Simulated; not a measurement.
# Polarisability and absorbance of two-dimensional CaH2O2 (model structure)

Aim: how much light one layer of CaH2O2 (model structure) absorbs, and at which energies. The structure is a model built here, which may or may not match a known phase.

Program: an electronic-structure code. Level of theory: DFT, PBE, plane-wave PAW, default files, scalar-relativistic, independent-particle optical response without local fields. Results are calculated unless marked as measured.

## 1. Starting point

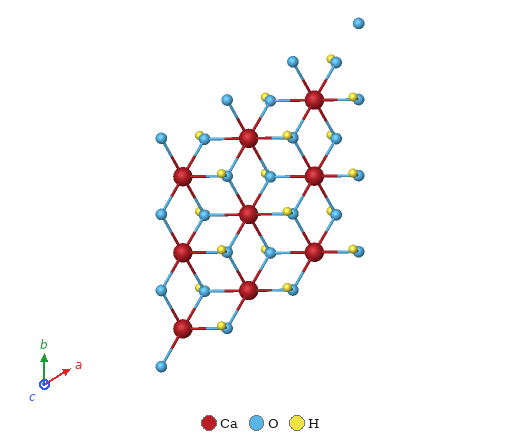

The cell as given, from above (calcium red, oxygen blue, hydrogen yellow). 3×3×1 cells are drawn. Bonds to atoms that aren't drawn are left out. Some periodic images of atoms are drawn too.

The cell holds 5 atoms: 1 Ca, 2 O and 2 H. Its edges and angles: a = 3.480 Å, b = 3.480 Å, c = 32.489 Å, α = 90.0°, β = 90.0°, γ = 59.8°. All Mg replaced by Ca in a single layer of MgH2O2. Vacuum lies along c. The height across the vacuum is the one that the program set for its solve, not the one typed.

## 2. Relaxation

Spectra hang on bond lengths, so the cell is first brought to its minimum.

This step: DFT, PBE, plane-wave PAW, default files, scalar-relativistic, relaxation.

Contents of input.yaml:

```yaml
crystal:
  lattice:
    - [3.47987877, 0.0, 0.0]
    - [1.75146836, 3.00697768, 0.0]
    - [0.0, 0.0, 19.97103023]
  atoms:
    - { symbol: Ca, position: [0.32734111, 0.33081311, 0.5] }
    - { symbol: O, position: [0.0, 0.0, 0.55747836] }
    - { symbol: O, position: [0.65815421, 0.65815421, 0.44252164] }
    - { symbol: H, position: [0.91421383, 0.07616783, 0.60876819] }
    - { symbol: H, position: [0.58198638, 0.74394038, 0.39123181] }
  periodic: [true, true, false]
kpoints:
  mp_grid: { grid: [9, 9, 1] }
scf:
  occupations: { method: fermi_dirac, width: 0.05 }
hamiltonian:
  xc: pbe
  pseudopotentials: { kind: paw }
output:
  forces: true
  stress: true
relax:
  f_tol: 0.02
  max_steps: 50
  cell: {}
```

Launch:

```bash
> dft run input.yaml --threads 4 --pin off --max-ram 8192MiB --backend cpu --events-out ev --progress --plain --runs-dir out
```

Numbers of over 12 decimals in the logs are rounded to 6 here.

The program printed:

```text
Warning: crystal.periodic: the lattice vector that does not repeat stood 0.000° off the slab's normal, 19.971 Å along it as the deck builds it. The run solves the slab on a vector along the normal, 32.489 Å long, with every atom where it was (on the deck's vector they left 15.63 Å outside them, and the widest stretch free of ions among them is 1.15 Å). A fractional position that the run reports is one of the run's ce [...]
crystal.periodic: the lattice vector that does not repeat stood 0.000° off the slab's normal, 19.971 Å along it as the deck builds it. The run solves the slab on a vector along the normal, 32.489 Å long, with every atom where it was (on the deck's vector they left 15.63 Å outside them, and the widest stretch free of ions among them is 1.15 Å). A fractional position that the run reports is one of the run's cell, which [...]
Engine: dft, x86_64-unknown-linux-gnu
Pseudopotentials: kind: paw
Pseudopotential: Ca, paw, valence charge 10, recommended cutoff 420 eV (normal), Ca.paw
Pseudopotential: O, paw, valence charge 6, recommended cutoff 420 eV (normal), O.paw
Pseudopotential: H, paw, valence charge 1, recommended cutoff 420 eV (normal), H.paw
Functional definition: PBE
  parameter kappa = 0.804
  parameter beta = 0.066725
  exchange = pbe_x(kappa = kappa, mu = beta*pi^2/3)
  correlation = pbe_c(beta = beta)
Crystal: 5 atoms, lattice volume = 339.961 Å³
Basis set: ecut = 420 eV, 6619 PW (Γ), exchange–correlation on 48×48×450 points (8 copies of the dense FFT grid, shifted against one another)
Bands: 17, of which v1, the nominal top of the filled ones, is band 12 counted from 1 (11 counted from 0)
Symmetry: 2 space group operations
Space group: C2 (ITA 5), of the structure as read, at distance tolerance 7.0e-5 Å
k-points: 25 of 81 (time reversal used)
Non-local potential: Ca, projectors of the file, l = 0: 3, l = 1: 2, l = 2: 2
Non-local potential: O, projectors of the file, l = 0: 2, l = 1: 2, l = 2: 1
Non-local potential: H, projectors of the file, l = 0: 2, l = 1: 1
PAW form: soft (Blöchl's): semilocal exchange-correlation on the pseudo side does not see the compensation charge
PAW one-centre angular grid: Ca, 110 points (default); XC on 64 Gauss nodes
PAW one-centre angular grid: O, 110 points (default); XC on 64 Gauss nodes
PAW one-centre angular grid: H, 110 points (default); XC on 64 Gauss nodes
Initial density: superposition of atomic densities (neutral atoms: chi_scale 0, normalization atom), corrected by the library's trained network
Initial wavefunctions: pseudopotential atomic-orbital guess
Functional: x = pbe(κ = 0.804, μ = 0.219515), c = pbe(β = 0.066725)
SCF iter   1: F=—  HF=-2987.359255 eV  |F-HF|=—  |Δ(HF+E_count)|=         —  Δρ=9.01e-4  dr2=3.48e-3  ethr=1.77e-3  ⟨swp⟩=12.8  Hψ=3742  notcnv=0
preconditioner: auto → Resta (q_TF=auto, 1.754 Å⁻¹)  ε∞=1.4  [insulator: Δε(μ)=3.419 eV  Ē_g=15.377 eV  σ=0.050 eV  W_gap=1.00  n_scr=18 (ndim 8)  ℏωp=9.4 eV  f_vac=0.806  D(μ)=0.00/eV (n_scr^D=0)  ε∞_Penn≈1.4  vacuum switching on, ρ_ref=1.7e-2 e/Å³]
SCF iter   2: F=—  HF=-2987.361891 eV  |F-HF|=—  |Δ(HF+E_count)|=   2.64e-3  Δρ=4.90e-4  dr2=1.08e-3  ethr=1.45e-5  ⟨swp⟩=2.4  Hψ=990  notcnv=0  defer=20
SCF iter   3: F=—  HF=-2987.362228 eV  |F-HF|=—  |Δ(HF+E_count)|=   3.38e-4  Δρ=2.74e-4  dr2=2.61e-4  ethr=4.49e-6  ⟨swp⟩=3.0  Hψ=795  notcnv=0  defer=20
SCF iter   4: F=—  HF=-2987.362375 eV  |F-HF|=—  |Δ(HF+E_count)|=   1.46e-4  Δρ=1.04e-4  dr2=4.93e-5  ethr=1.09e-6  ⟨swp⟩=2.1  Hψ=616  notcnv=0  defer=20
SCF iter   5: F=—  HF=-2987.362379 eV  |F-HF|=—  |Δ(HF+E_count)|=   4.27e-6  Δρ=4.50e-5  dr2=6.39e-6  ethr=2.05e-7  ⟨swp⟩=2.0  Hψ=637  notcnv=0  defer=25
SCF iter   6: F=—  HF=-2987.362378 eV  |F-HF|=—  |Δ(HF+E_count)|=   1.25e-6  Δρ=7.84e-6  dr2=1.70e-7  ethr=2.66e-8  ⟨swp⟩=3.4  Hψ=809  notcnv=0  defer=25
SCF iter   7: F=-2987.362378 eV  HF=-2987.362378 eV  |F-HF|=2.30e-10  |Δ(HF+E_count)|=   1.36e-7  Δρ=1.01e-6  dr2=4.50e-9  ethr=4.17e-10  ⟨swp⟩=5.2  Hψ=1575  notcnv=0
SCF 1 converged in 7 iterations: F = -2987.362378 eV  dr2 = 4.50e-9
  greatest PAW one-centre occupation: 0.996 electrons in one spin orbital (limit 2), on the Ca atom at site 0 (counted from 0), in its partial waves of l = 0
relax step   1: F+E_penalty+E_count = -2987.36237809 eV  Δ(F+E_penalty+E_count) = +0.000e0 eV  max|allowed force component| = 3.643e0 eV/Å  Δτ_max = 0.0000 Å  P = +3.348 N/m  Ω = 339.961 Å³  fix = [c, alpha, beta]  reactions: c +0.000 N/m; alpha -0.000, beta -0.000 N/m/rad  (7 SCF iters, dr2 threshold 1.00e-7 eV, accepted)
Crystal: 5 atoms, lattice volume = 356.932 Å³
Basis set: ecut = 420 eV, 6899 PW (Γ), exchange–correlation on 48×48×450 points (8 copies of the dense FFT grid, shifted against one another)
Initial density: handed on by an earlier stage of this run
Initial wavefunctions: those handed on with the density
iter 1 solved again at ethr=3.03e-4 eV; its pass at ethr=3.10e-3 eV (dr2=7.28e-2 eV) is discarded
SCF iter   1: F=—  HF=-2987.787099 eV  |F-HF|=—  |Δ(HF+E_count)|=         —  Δρ=6.29e-3  dr2=7.54e-2  ethr=3.03e-4  ⟨swp⟩=2.1  Hψ=3122  notcnv=0
preconditioner: auto → none  [insulator: Δε(μ)=3.626 eV  Ē_g=15.400 eV  σ=0.050 eV  W_gap=1.00  n_scr=16 (ndim 8)  ℏωp=9.2 eV  f_vac=0.815  D(μ)=0.00/eV (n_scr^D=0)  ε∞_Penn≈1.4]
SCF iter   2: F=—  HF=-2987.771056 eV  |F-HF|=—  |Δ(HF+E_count)|=   1.60e-2  Δρ=2.81e-3  dr2=1.25e-2  ethr=3.03e-4  ⟨swp⟩=3.6  Hψ=915  notcnv=0  defer=3
SCF iter   3: F=—  HF=-2987.770809 eV  |F-HF|=—  |Δ(HF+E_count)|=   2.48e-4  Δρ=1.54e-3  dr2=4.26e-3  ethr=5.22e-5  ⟨swp⟩=2.7  Hψ=821  notcnv=0  defer=8
SCF iter   4: F=—  HF=-2987.770517 eV  |F-HF|=—  |Δ(HF+E_count)|=   2.92e-4  Δρ=4.33e-4  dr2=4.90e-4  ethr=1.78e-5  ⟨swp⟩=2.2  Hψ=635  notcnv=0  defer=8
SCF iter   5: F=—  HF=-2987.770454 eV  |F-HF|=—  |Δ(HF+E_count)|=   6.33e-5  Δρ=8.73e-5  dr2=1.02e-5  ethr=2.04e-6  ⟨swp⟩=2.8  Hψ=676  notcnv=0  defer=8
SCF iter   6: F=-2987.770463 eV  HF=-2987.770462 eV  |F-HF|=3.14e-7  |Δ(HF+E_count)|=   8.70e-6  Δρ=1.60e-5  dr2=3.64e-7  ethr=2.08e-9  ⟨swp⟩=4.3  Hψ=2078  notcnv=0
SCF 2 converged in 6 iterations: F = -2987.770463 eV  dr2 = 3.64e-7
  greatest PAW one-centre occupation: 0.995 electrons in one spin orbital (limit 2), on the Ca atom at site 0 (counted from 0), in its partial waves of l = 0
[...]
SCF iter   4: F=—  HF=-2987.803889 eV  |F-HF|=—  |Δ(HF+E_count)|=   5.48e-4  Δρ=1.19e-4  dr2=2.07e-5  ethr=1.62e-5  ⟨swp⟩=2.0  Hψ=656  notcnv=0  defer=5
SCF iter   5: F=—  HF=-2987.803873 eV  |F-HF|=—  |Δ(HF+E_count)|=   1.52e-5  Δρ=4.39e-5  dr2=2.90e-6  ethr=8.64e-8  ⟨swp⟩=2.4  Hψ=753  notcnv=0  defer=6
SCF iter   6: F=-2987.803875 eV  HF=-2987.803875 eV  |F-HF|=2.68e-8  |Δ(HF+E_count)|=   1.65e-6  Δρ=6.22e-6  dr2=5.78e-8  ethr=2.08e-9  ⟨swp⟩=5.2  Hψ=1657  notcnv=0
SCF 3 converged in 6 iterations: F = -2987.803875 eV  dr2 = 5.78e-8
relax step   3: F+E_penalty+E_count = -2987.80387514 eV  Δ(F+E_penalty+E_count) = -3.341e-2 eV  max|allowed force component| = 7.836e-1 eV/Å  Δτ_max = 0.0749 Å  P = -0.419 N/m  Ω = 369.600 Å³  energy of the carried Pulay correction = -1.668e-2 eV  fix = [c, alpha, beta]  reactions: c -0.000 N/m; alpha +0.000, beta +0.000 N/m/rad  (6 SCF iters, dr2 threshold 5.00e-7 eV, accepted)
[... from here on, the SCF cycles and remarks between the steps are left out ...]
relax step   4: F+E_penalty+E_count = -2987.82244747 eV  Δ(F+E_penalty+E_count) = -1.857e-2 eV  max|allowed force component| = 4.654e-1 eV/Å  Δτ_max = 0.0626 Å  P = -0.363 N/m  Ω = 370.047 Å³  energy of the carried Pulay correction = -1.692e-2 eV  fix = [c, alpha, beta]  reactions: c -0.000 N/m; alpha +0.000, beta +0.000 N/m/rad  (6 SCF iters, dr2 threshold 5.00e-7 eV, accepted)
relax step   5: F+E_penalty+E_count = -2987.60602382 eV  Δ(F+E_penalty+E_count) = +2.164e-1 eV  max|allowed force component| = 2.629e0 eV/Å  Δτ_max = 0.1937 Å  P = -0.476 N/m  Ω = 369.468 Å³  energy of the carried Pulay correction = -1.661e-2 eV  fix = [c, alpha, beta]  (7 SCF iters, dr2 threshold 5.00e-7 eV, rejected (line search))
relax step   6: F+E_penalty+E_count = -2987.83447022 eV  Δ(F+E_penalty+E_count) = -1.202e-2 eV  max|allowed force component| = 2.527e-2 eV/Å  Δτ_max = 0.0489 Å  P = -0.033 N/m  Ω = 366.664 Å³  energy of the carried Pulay correction = -1.509e-2 eV  fix = [c, alpha, beta]  reactions: c -0.000 N/m; alpha +0.000, beta +0.000 N/m/rad  (10 SCF iters, accepted)
relax step   7: F+E_penalty+E_count = -2987.83485754 eV  Δ(F+E_penalty+E_count) = -3.873e-4 eV  max|allowed force component| = 6.578e-4 eV/Å  Δτ_max = 0.0068 Å  P = -0.002 N/m  Ω = 366.182 Å³  energy of the carried Pulay correction = -1.483e-2 eV  fix = [c, alpha, beta]  reactions: c -0.000 N/m; alpha +0.000, beta +0.000 N/m/rad  (6 SCF iters, dr2 threshold 3.99e-8 eV, accepted)
relax step   8: F+E_penalty+E_count = -2987.85943205 eV  Δ(F+E_penalty+E_count) = -2.457e-2 eV  max|allowed force component| = 3.823e-3 eV/Å  Δτ_max = 0.0000 Å  P = +0.404 N/m  Ω = 366.182 Å³  fix = [c, alpha, beta]  reactions: c +0.000 N/m; alpha -0.000, beta -0.000 N/m/rad  stress off target by 4.17e-1 N/m on what of the cell is left free  SCF on the basis re-selected at this cell (its energy is not comparable with the rows above)  (7 SCF iters)
relax step   9: F+E_penalty+E_count = -2987.85887717 eV  Δ(F+E_penalty+E_count) = +5.549e-4 eV  max|allowed force component| = 4.655e-3 eV/Å  Δτ_max = 0.0054 Å  P = +0.061 N/m  Ω = 369.877 Å³  energy of the carried Pulay correction = -2.240e-3 eV  fix = [c, alpha, beta]  reactions: c +0.000 N/m; alpha -0.000, beta -0.000 N/m/rad  (6 SCF iters, dr2 threshold 2.11e-7 eV, accepted)
relax step  10: F+E_penalty+E_count = -2987.85833886 eV  Δ(F+E_penalty+E_count) = +5.383e-4 eV  max|allowed force component| = 1.522e-3 eV/Å  Δτ_max = 0.0027 Å  P = -0.009 N/m  Ω = 370.839 Å³  energy of the carried Pulay correction = -2.851e-3 eV  fix = [c, alpha, beta]  reactions: c -0.000 N/m; alpha +0.000, beta +0.000 N/m/rad  (6 SCF iters, dr2 threshold 5.50e-9 eV, accepted)
iter 1 solved again at ethr=1.04e-6 eV; its pass at ethr=3.10e-3 eV (dr2=2.49e-4 eV) is discarded
SCF iter   1: F=—  HF=-2987.860030 eV  |F-HF|=—  |Δ(HF+E_count)|=         —  Δρ=6.63e-5  dr2=1.24e-6  ethr=1.04e-6  ⟨swp⟩=4.4  Hψ=4856  notcnv=0
preconditioner: auto → none  [insulator: Δε(μ)=3.711 eV  Ē_g=15.491 eV  σ=0.050 eV  W_gap=1.00  n_scr=16 (ndim 8)  ℏωp=9.0 eV  f_vac=0.813  D(μ)=0.00/eV (n_scr^D=0)  ε∞_Penn≈1.3]
SCF iter   2: F=—  HF=-2987.860768 eV  |F-HF|=—  |Δ(HF+E_count)|=   7.37e-4  Δρ=3.26e-5  dr2=4.39e-7  ethr=5.18e-9  ⟨swp⟩=3.0  Hψ=836  notcnv=0
SCF iter   3: F=—  HF=-2987.861077 eV  |F-HF|=—  |Δ(HF+E_count)|=   3.09e-4  Δρ=1.49e-5  dr2=1.39e-7  ethr=1.83e-9  ⟨swp⟩=2.3  Hψ=650  notcnv=0
SCF iter   4: F=—  HF=-2987.861196 eV  |F-HF|=—  |Δ(HF+E_count)|=   1.19e-4  Δρ=1.40e-6  dr2=3.70e-9  ethr=5.81e-10  ⟨swp⟩=2.8  Hψ=782  notcnv=0  defer=1
SCF iter   5: F=—  HF=-2987.861198 eV  |F-HF|=—  |Δ(HF+E_count)|=   1.48e-6  Δρ=4.58e-7  dr2=1.86e-10  ethr=1.54e-11  ⟨swp⟩=3.0  Hψ=826  notcnv=0  defer=1
SCF iter   6: F=-2987.861198 eV  HF=-2987.861198 eV  |F-HF|=3.41e-8  |Δ(HF+E_count)|=   4.48e-7  Δρ=8.20e-8  dr2=1.25e-11  ethr=1.00e-12  ⟨swp⟩=9.4  Hψ=2542  notcnv=0
SCF 11 converged in 6 iterations: F = -2987.861198 eV  dr2 = 1.25e-11
relax step  11: F+E_penalty+E_count = -2987.86119826 eV  Δ(F+E_penalty+E_count) = -2.859e-3 eV  max|allowed force component| = 2.156e-3 eV/Å  Δτ_max = 0.0000 Å  P = +0.006 N/m  Ω = 370.839 Å³  fix = [c, alpha, beta]  reactions: c +0.000 N/m; alpha -0.000, beta -0.000 N/m/rad  stress off target by 8.82e-3 N/m on what of the cell is left free  SCF on the basis re-selected at this cell (its energy is not comparable with the rows above)  (6 SCF iters)
basis re-selected at this cell: Δ(F+E_penalty+E_count) = -2.859e-3 eV, ΔP = +0.015 N/m vs the last step (what re-selecting the basis moved, of the pressure what is left beyond the Pulay correction that the steps carried, after the strain that the cell walked since its last selection, with what the two solves' SCF thresholds leave and, on support functions, any second-order correction that the steps lacked; it is no m [...]
SCF converged after 6 iterations
Free energy (F): -2987.861198 eV
Harris-Foulkes:  -2987.861198 eV  (|F-HF|=3.41e-8)
Internal energy: -2987.861198 eV  (E = F + TS)
E sigma→0 (E₀):  -2987.861198 eV
Fermi energy:    -3.025549 eV
--- Per-component energies (eV) ---
  E_band       = -392.278704
  E_kinetic    = 658.307751
  E_local      = -32999.859535  (includes V_loc(G=0)·N_el)
  E_nonlocal   = 163.124834
  E_hartree    = 16154.006356
  E_xc         = -303.767263
  E_vxc        = -383.804279  (∫ρ·V_xc dr)
  E_paw        = -1176.253909  (= ΣΔE_a)
  E_vpaw       = -138.062534  (= ΣTr[D̂ρ^β])
  E_aug_tail   = 0.002351  (compensation charges beyond the density's cutoff)
  E_ewald      = 14516.578215
  E_smearing   = -0.000000  (= −TS)
  E_closure    = 0.000000  (closes the sum)
  Σ components = -2987.861198   (vs F -2987.861198, Δ=0.00e0)
--- Forces (eV/Å), atoms counted from 1 ---
  atom   1  Ca    -0.00000793     0.00001379     0.00000000
  atom   2  O     -0.00004005    -0.00004877     0.00126144
  atom   3  O      0.00006230     0.00001006    -0.00126144
  atom   4  H      0.00000380     0.00001875    -0.00215590
  atom   5  H     -0.00001811     0.00000615     0.00215590
  max |Σ_I F_I| component: 1.71e-8 eV/Å
--- 2D stress c σ (N/m, compression-positive) ---
        0.004279      -0.002612      -0.000000
       -0.002612       0.007321       0.000000
       -0.000000       0.000000       0.000000
  P = ½ c Tr σ = 0.0058 N/m
--- Relaxed structure (9 steps of the walk, 8 accepted, 2 SCFs on fresh bases) ---
  F+E_penalty+E_count = -2987.86119826 eV   max|allowed force component| = 2.156e-3 eV/Å   (the final SCF, on the basis selected at the relaxed cell)
  cell:  # Å, volume = 370.8390 Å³
    - [3.630619, -0.00664563, 0]
    - [1.821595, 3.140578, 0]
    - [0, 0, 32.488851]
  atoms:
    - { symbol: Ca, position: [0.296337, 0.361817, 0.307352] }
    - { symbol: O, position: [-0.036977, 0.028507, 0.342229] }
    - { symbol: O, position: [0.629648, 0.695131, 0.272475] }
    - { symbol: H, position: [0.963020, 0.028486, 0.371985] }
    - { symbol: H, position: [0.629668, 0.695134, 0.242719] }
```

Wall time 19 s (4 threads of Intel Xeon 6975P-C (Granite Rapids), shared host); peak memory 0.69 GiB.

With the open boundary the program solves in a cell lengthened to 32.5 Å along the normal; volumes below are of that cell.

The steps of the relaxation:

| step | energy less that of the first step (eV) | largest force component (eV/Å) | volume (Å³) |
| --- | --- | --- | --- |
| 1 | 0.0000 | 3.6431 | 339.96 |
| 2 | -0.4081 | 1.4729 | 356.93 |
| 3 | -0.4415 | 0.7836 | 369.60 |
| 4 | -0.4601 | 0.4654 | 370.05 |
| 5 | -0.2436 | 2.6289 | 369.47 |
| 6 | -0.4721 | 0.0253 | 366.66 |
| 7 | -0.4725 | 0.0007 | 366.18 |
| 8* | -0.4971 | 0.0038 | 366.18 |
| 9 | -0.4965 | 0.0047 | 369.88 |
| 10 | -0.4960 | 0.0015 | 370.84 |
| 11* | -0.4988 | 0.0022 | 370.84 |

Relaxation steps marked * repeat the geometry before them on a plane-wave basis chosen anew for their cell, so energy and pressure can jump there. Relaxation step 5 was tried and not accepted.

Forces are held to the 2 operations that the run works with; a distortion that breaks them can't arise in this run.

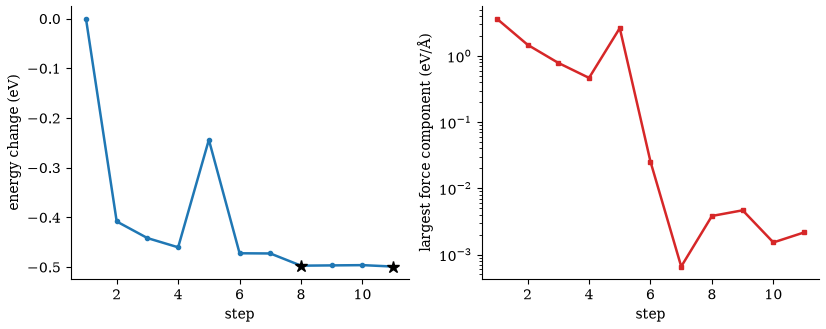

Energy and largest force along the relaxation. Stars mark steps on a basis chosen anew.

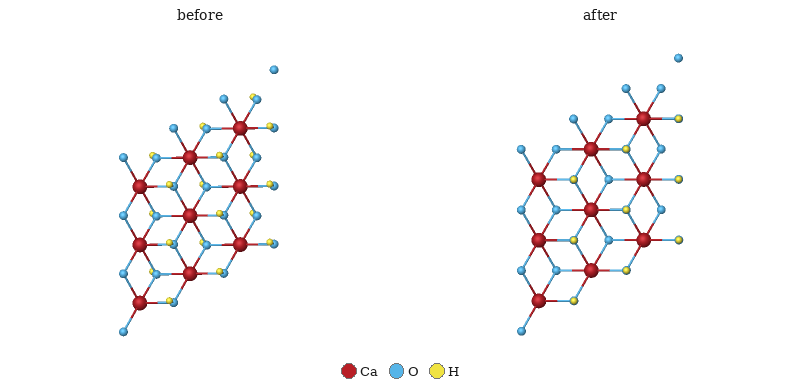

Before and after, at one scale. Bonds to atoms that aren't drawn are left out.

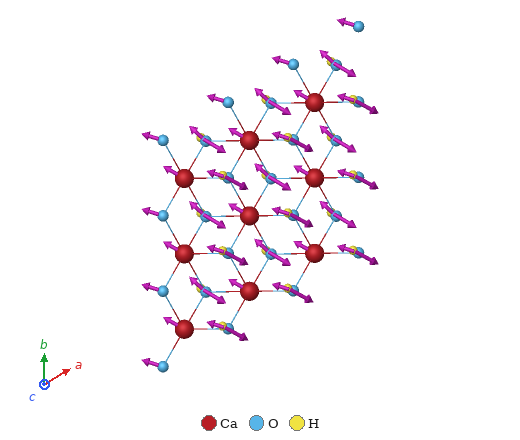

Displacements in the relaxation, exaggerated, measured against the changing cell; the longest in the cell stands for 0.19 Å. Bonds to atoms that aren't drawn are left out. 3×3×1 cells are drawn. Some periodic images of atoms are drawn too.

| cell as run | before | after | change |
| --- | --- | --- | --- |
| a (Å) | 3.480 | 3.631 | +4.3 % |
| b (Å) | 3.480 | 3.631 | +4.3 % |
| γ (°) | 59.78 | 59.99 | +0.4 % |

The atoms that moved most (Å, along periodic axes as changes of fractional coordinates times the final cell, across vacuum about the mean position):

```csv
atom,dx,dy,dz,length
H4,0.090,-0.150,-0.072,0.190
H5,0.084,-0.154,0.072,0.190
O3,-0.036,0.116,0.015,0.123
O2,-0.082,0.090,-0.015,0.123
Ca1,-0.056,0.098,0.000,0.113
```

Final coordinates:

```cif
data_structure
_symmetry_space_group_name_H-M 'P 1'
_symmetry_Int_Tables_number 1
_cell_length_a 3.6306
_cell_length_b 3.6306
_cell_length_c 32.4889
_cell_angle_alpha 90.000
_cell_angle_beta 90.000
_cell_angle_gamma 59.990
_cell_volume 370.84
loop_
_atom_site_label
_atom_site_type_symbol
_atom_site_fract_x
_atom_site_fract_y
_atom_site_fract_z
_atom_site_occupancy
Ca1 Ca 0.29634 0.36182 0.30735 1
O2 O 0.96302 0.02851 0.34223 1
O3 O 0.62965 0.69513 0.27247 1
H4 H 0.96302 0.02849 0.37199 1
H5 H 0.62967 0.69513 0.24272 1
```

The relaxation ends with a largest force component of 0.0022 eV/Å.

(Continued in part 2 of 2.)

[Logs are printed without paths, hosts, clocks, repeated set-up lines and the standing remarks that a program may print on its own settings, such as how far it seeks lower states.]

[Hosts, paths, dates, database ids (printed as entryN), source tags and the programs' standing remarks are cut or masked in the printed files.]
